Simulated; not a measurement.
# The band structure of Na₂PdH₂

A single layer of Na₂PdH₂ with an oblique cell, 3.4 Å from its lowest to its highest nuclei, a = 3.530 Å and b = 4.993 Å in the plane at 45.0°. These bands were calculated with the PBE functional (a plane-wave cutoff of 420 eV and 11 × 11 × 1 k-points). Zero is the Fermi level.

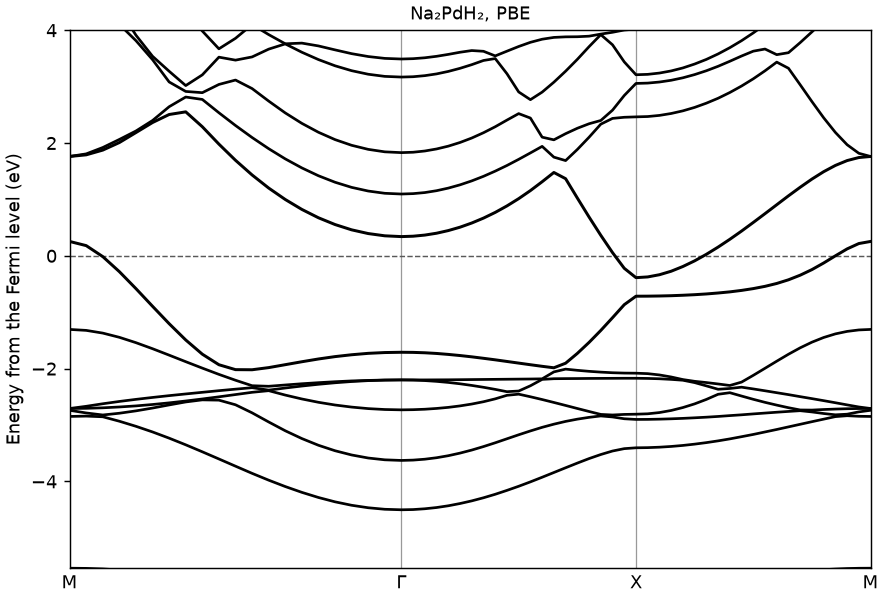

There is no gap: two bands pass through the Fermi level on the path. The lowest of them runs from −2.02 eV between Γ and M (about 45 % of the way from Γ) to 0.26 eV at M. Another, higher up, runs from −0.39 eV at X to 2.55 eV between M and Γ (about 35 % of the way from M). The run leaves out spin–orbit coupling, which splits some of these bands by up to a few tenths of an eV.

The run (SCF and bands, PBE, Na2H2Pd, 5 atoms, k-mesh 11×11×1, cutoff 420 eV) took 2.4 s on 4 threads of Intel Xeon 6975P-C (Granite Rapids), shared host.
